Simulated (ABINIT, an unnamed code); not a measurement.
# Quasiparticle gap of NaHO (P4/nmm) in ABINIT, part 3 of 3

Aim: the G0W0 gap of NaHO (P4/nmm) on LDA, step by step.

ABINIT 10.8.3; LDA and many-body steps on it, plane waves. Known limits of the many-body steps: not at the basis limit; coarse k mesh.

So far. Step 3 (Bands along the symmetry lines): The gap is 3.194 eV, as in the run before at this level. Step 4 (Empty states on the mesh, 2×2×4 mesh, 127 bands): On this mesh the gap is 3.194 eV.

### Step 5. Screening, 2×2×4 mesh, 117 bands, screening to 176.9 eV

The RPA dielectric matrix is built and inverted for each q.

This step: RPA screening on LDA, plane waves, norm-conserving pseudopotentials.

The input, run.abi:

```
acell 3*1.0 Angstrom
rprim 
  4.410346716200 0.000000000000 0.000000000000
  0.000000000000 4.410346716200 0.000000000000
  0.000000000000 0.000000000000 3.215392708200
ntypat 3
znucl 11 1 8
natom 6
typat 1 1 2 2 3 3
xred 
  0.000000000000 0.000000000000 0.000000000000
  0.500000000000 0.500000000000 0.000000000000
  0.000000000000 0.500000000000 0.535675870000
  0.500000000000 0.000000000000 0.464324130000
  0.000000000000 0.500000000000 0.235235840000
  0.500000000000 0.000000000000 0.764764160000
pp_dirpath "pseudos"
pseudos "Na.upf, H.upf, O.upf"
ecut 38
ngkpt 2 2 4
nshiftk 1
shiftk 0 0 0
kptopt 1
chksymbreak 0
istwfk *1
occopt 1
irdwfk 1
optdriver 3
nband 117
ecuteps 6.5
inclvkb 2
awtr 1
symchi 1
indata_prefix "in"
outdata_prefix "out"
tmpdata_prefix "tmp"
```

Run with:

```console
$ OMP_NUM_THREADS=1 mpirun -n 4 abinit run.abi > log
```

Numbers of over 12 decimals in the logs are rounded to 6 here.

The log of the run:

```text
.Version 10.8.3 of ABINIT. v10.8.2 released Aug 2026.

 Symmetries : space group P4/n m m (#129); Bravais tP (primitive tetrag.)
[... echo of the input left out ...]
== DATASET  1 ==================================================================
-   mpi_nproc: 4, omp_nthreads: 1 (-1 if OMP is not activated)

--- !DatasetInfo
iteration_state: {dtset: 1, }
dimensions: {natom: 6, nkpt: 9, mband: 117, nsppol: 1, nspinor: 1, nspden: 1, mpw: 4789, }
cutoff_energies: {ecut:  38.0, pawecutdg:  -1.0, }
electrons: {nelect:   3.20000000E+01, charge:   0.00000000E+00, occopt:   1.00000000E+00, tsmear:   1.00000000E-02, }

 SCREENING: Calculation of the susceptibility and dielectric matrices

 Based on a program developped by R.W. Godby, V. Olevano, G. Onida, and L. Reining.
 Incorporated in ABINIT by V. Olevano, G.-M. Rignanese, and M. Torrent.
.Using double precision arithmetic ; gwpc =  8

[... cell and pseudopotentials left out ...]
--------------------------------------------------------------------------------

 ==== K-mesh for the wavefunctions ====
 Number of points in the irreducible wedge :     9
[... list of points left out ...]
 Together with 16 symmetry operations and time-reversal symmetry
 yields    16 points in the full Brillouin Zone.

 ==== Q-mesh for the screening function ====
 Number of points in the irreducible wedge :     9
[... list of points left out ...]
 Together with 16 symmetry operations and time-reversal symmetry
 yields    16 points in the full Brillouin Zone.

 setmesh: FFT mesh size selected  =    36x   36x   24
          total number of points  =        31104

 vcoul_init : cutoff-mode = AUXILIARY_FUNCTION
 q-points for optical limit:   1
     1)      0.000010    0.000020    0.000030

- screening: taking advantage of time-reversal symmetry
- Maximum band index for partially occupied states nbvw = 16
- Remaining bands to be divided among processors   nbcw = 101
- Number of bands treated by each node ~25

 Number of electrons calculated from density =   32.0000; Expected =   32.0000
 average of density, n =  0.075818
 r_s =    1.4657
 omega_plasma =   26.5609 [eV]

 calculating chi0 at frequencies [eV] :
  1    0.000000E+00    0.000000E+00
  2    0.000000E+00    2.656089E+01

--------------------------------------------------------------------------------
  q-point number  1        q = ( 0.000000, 0.000000, 0.000000) [r.l.u.]
--------------------------------------------------------------------------------
[... chi0 elements left out ...]
 For q-point:  0.000010 0.000020 0.000030
  dielectric constant =   2.3484
  dielectric constant without local fields =   2.5916

  Average fulfillment of the sum rule on Im[epsilon] for q-point    1 :     53.58  [%]
[... wings left out ...]
  q-point number  2        q = ( 0.500000, 0.000000, 0.000000) [r.l.u.]
--------------------------------------------------------------------------------
[... chi0 elements left out ...]
  Average fulfillment of the sum rule on Im[epsilon] for q-point    2 :     60.69  [%]

 [... 7 further q-points ...]
```

This step gave:

* ε∞ with local fields, on this mesh, along the program's q direction: 2.348
* the same without local fields: 2.592
* plasma frequency: 26.56 eV
* plane waves in the screening matrix: 339

Local fields lower ε∞ by 9 %. On a Γ-centred mesh this coarse the value itself is usually too large, while a short band sum pulls it down.

### Step 6. Self-energy, 2×2×4 mesh, 117 bands, screening to 176.9 eV

The self-energy is evaluated for the states that the input lists, and the levels follow from it, in one-shot runs by the linearised quasiparticle equation.

This step: G0W0 on LDA, plane waves, norm-conserving pseudopotentials.

Edit run.abi of step 5 so:

```diff
@@ -27,8 +27,17 @@
 irdwfk 1
-optdriver 3
+optdriver 4
 nband 117
+gwcalctyp 0
+ecutsigx 38
+symsigma 1
+nkptgw 2
+kptgw 
+  0.5000000000 0.5000000000 0.0000000000
+  0.0000000000 0.0000000000 0.0000000000
+bdgw 
+  15 18
+  15 18
 ecuteps 6.5
-inclvkb 2
-awtr 1
-symchi 1
+irdscr 1
+ppmodel 1
 indata_prefix "in"
```

The log of the run:

```text
.Version 10.8.3 of ABINIT. v10.8.2 released Aug 2026.

 Symmetries : space group P4/n m m (#129); Bravais tP (primitive tetrag.)
[... echo of the input left out ...]
== DATASET  1 ==================================================================
-   mpi_nproc: 4, omp_nthreads: 1 (-1 if OMP is not activated)

--- !DatasetInfo
iteration_state: {dtset: 1, }
dimensions: {natom: 6, nkpt: 9, mband: 117, nsppol: 1, nspinor: 1, nspden: 1, mpw: 4789, }
cutoff_energies: {ecut:  38.0, pawecutdg:  -1.0, }
electrons: {nelect:   3.20000000E+01, charge:   0.00000000E+00, occopt:   1.00000000E+00, tsmear:   1.00000000E-02, }

 SIGMA: Calculation of the GW corrections

 Based on a program developped by R.W. Godby, V. Olevano, G. Onida, and L. Reining.
 Incorporated in ABINIT by V. Olevano, G.-M. Rignanese, and M. Torrent.
.Using double precision arithmetic ; gwpc =  8

[... cell and pseudopotentials left out ...]
--------------------------------------------------------------------------------

 ==== K-mesh for the wavefunctions ====
 Number of points in the irreducible wedge :     9
[... list of points left out ...]
 Together with 16 symmetry operations and time-reversal symmetry
 yields    16 points in the full Brillouin Zone.

 ==== Q-mesh for screening function ====
 Number of points in the irreducible wedge :     9
[... list of points left out ...]
 Together with 16 symmetry operations and time-reversal symmetry
 yields    16 points in the full Brillouin Zone.

 vcoul_init : cutoff-mode = AUXILIARY_FUNCTION
 q-points for optical limit:   1
     1)      0.000010    0.000020    0.000030
 setmesh: FFT mesh size selected  =    48x   48x   36
          total number of points  =        82944

 Number of electrons calculated from density =   32.0000; Expected =   32.0000
 average of density, n =  0.075818
 r_s =    1.4657
 omega_plasma =   26.5609 [eV]

 === KS Band Gaps ===
  >>>> For spin  1
   Minimum direct gap =   3.2410 [eV], located at k-point      :   0.0000  0.0000  0.0000
   Fundamental gap    =   3.1944 [eV], Top of valence bands at :   0.5000  0.5000  0.0000
                                       Bottom of conduction at :   0.0000  0.0000  0.0000
 SIGMA fundamental parameters:
 PLASMON POLE MODEL  1
 number of plane-waves for SigmaX                 4789
 number of plane-waves for SigmaC and W            339
 number of plane-waves for wavefunctions          4789
 number of bands                                   117
 number of independent spin polarizations            1
 number of spinorial components                      1
 number of k-points in IBZ                           9
 number of q-points in IBZ                           9
 number of symmetry operations                      16
 number of k-points in BZ                           16
 number of q-points in BZ                           16
 number of frequencies for dSigma/dE                 9
 frequency step for dSigma/dE [eV]                0.25
 number of omega for Sigma on real axis              0
 max omega for Sigma on real axis  [eV]           0.00
 zcut for avoiding poles [eV]                     0.10

 EPSILON^-1 parameters (SCR file):
 dimension of the eps^-1 matrix on file            339
 dimension of the eps^-1 matrix used               339
 number of plane-waves for wavefunctions          4789
 number of bands                                   117
 number of q-points in IBZ                           9
 number of frequencies                               2
 number of real frequencies                          1
 number of imag frequencies                          1

 matrix elements of self-energy operator (all in [eV])

 Perturbative Calculation

--- !SelfEnergy_ee
iteration_state: {dtset: 1, }
kpoint     : [   0.500,    0.500,    0.000, ]
spin       : 1
KS_gap     :    6.001
QP_gap     :    9.269
Delta_QP_KS:    3.268
data: !SigmaeeData |
     Band     E0 <VxcDFT>   SigX SigC(E0)      Z dSigC/dE  Sig(E)    E-E0       E
       15  -0.607 -18.975 -24.863   4.092   0.794  -0.260 -20.401  -1.426  -2.033
       16  -0.607 -18.975 -24.863   4.092   0.794  -0.260 -20.401  -1.426  -2.033
       17   5.394 -10.520  -5.329  -3.054   0.863  -0.159  -8.677   1.843   7.237
       18   5.394 -10.520  -5.329  -3.054   0.863  -0.159  -8.677   1.843   7.237

--- !SelfEnergy_ee
iteration_state: {dtset: 1, }
kpoint     : [   0.000,    0.000,    0.000, ]
spin       : 1
KS_gap     :    3.241
QP_gap     :    6.303
Delta_QP_KS:    3.062
data: !SigmaeeData |
     Band     E0 <VxcDFT>   SigX SigC(E0)      Z dSigC/dE  Sig(E)    E-E0       E
       15  -0.654 -18.927 -24.845   4.093   0.794  -0.260 -20.375  -1.448  -2.102
       16  -0.654 -18.927 -24.845   4.093   0.794  -0.260 -20.375  -1.448  -2.102
       17   2.587 -10.080  -5.449  -2.774   0.869  -0.151  -8.467   1.614   4.201
       18   6.670 -10.454  -4.999  -3.188   0.861  -0.161  -8.502   1.952   8.622

== END DATASET(S) ==============================================================
================================================================================

 -outvars: echo values of variables after computation  --------
           etotal      0.0000000000E+00
            nband         117
             nkpt           9
          spgroup         129
 [... the other variables as echoed above ...]

 Calculation completed.
```

Numbers from this step:

```yaml
g0w0_gap_on_the_points_computed: 6.234 eV
starting_gap_on_the_mesh: 3.194 eV
k_of_the_valence_top: 0.5, 0.5, 0
k_of_the_conduction_bottom: 0, 0, 0
z_at_the_valence_top: 0.794
z_at_the_conduction_bottom: 0.869
least_direct_g0w0_gap_on_the_computed_points: 6.303 eV
```

The gap on the mesh goes from 3.19 eV to 6.23 eV, a correction of +3.04 eV.

Limits: finite bands, cutoff and mesh; coarse k mesh. v1 is the top filled band, c1 the lowest empty one. The levels before and after the correction (eV, zero at the valence-band top of each column):

```
           conduction bottom  valence top
Kohn-Sham               3.19         0.00
     G0W0               6.23         0.00
```

```
                       level  energy (eV)
Kohn-Sham  (0.5 0.5 0) v2-v1        0.000
Kohn-Sham  (0.5 0.5 0) c1-c2        6.001
Kohn-Sham            Γ v2-v1       -0.047
Kohn-Sham               Γ c1        3.194
Kohn-Sham               Γ c2        7.277
     G0W0  (0.5 0.5 0) v2-v1        0.000
     G0W0  (0.5 0.5 0) c1-c2        9.270
     G0W0            Γ v2-v1       -0.069
     G0W0               Γ c1        6.234
     G0W0               Γ c2       10.655
```

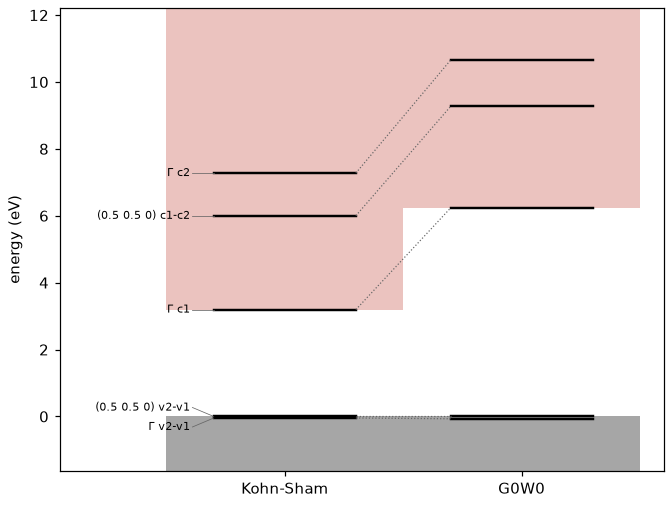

Levels before and after the correction. Shaded: valence and conduction bands.

### Step 8. Summary of results

```json
{"LDA gap": "3.19 eV, indirect (only 47 meV under the direct gap)", "G0W0 gap on the mesh": "6.23 eV", "GW settings": "2×2×4 mesh, 117 bands, screening to 176.9 eV, Godby-Needs plasmon pole", "known limits": "not at the basis limit; coarse k mesh"}
```

G0W0 moves the gap on the mesh from 3.19 eV to 6.23 eV (+3.04 eV), with Z of 0.79 and 0.87 at the edges. Local fields lower the RPA ε∞ on this mesh from 2.59 to 2.35; a Γ-centred mesh this coarse tends to raise both, most where the direct gap is narrow, while a short band sum lowers them. Only 2 of the mesh's irreducible points were corrected, so a valley elsewhere could overtake. Bands and cutoff are finite, so the gap is not at the basis limit. The miss can reach some tenths of an eV and take either sign; the mesh is an error of its own. In the G0W0 run levels were corrected at 2 k points alone, so a gap called «on the mesh» is the least over those, and an edge elsewhere would be missed. The 2×2×4 mesh is coarse for this cell, which bears on the long-range parts of exchange and screening.

[Paths, hosts, dates, memory and timing lines, banners, echoed tables and standing remarks are left out of the program output.]

[Logs are printed without paths, hosts, clocks, repeated set-up lines and the standing remarks that a program may print on its own settings, such as how far it seeks lower states.]

[Runs of the session that timed out or met a known fault of the program may be left out.]

[Hosts, paths, dates, database ids (printed as entryN), source tags and the programs' standing remarks are cut or masked in the printed files.]

[G0W0 gaps are taken among the corrected bands and points alone; a level outside them can change the order at an edge.]

[Where the unnamed code stands beside ABINIT at settings called matched, ABINIT's density can come from a denser mesh and the files from another edition; pairs whose starting gaps differed by over 0.03 eV were left out, so agreement reads better than it is.]
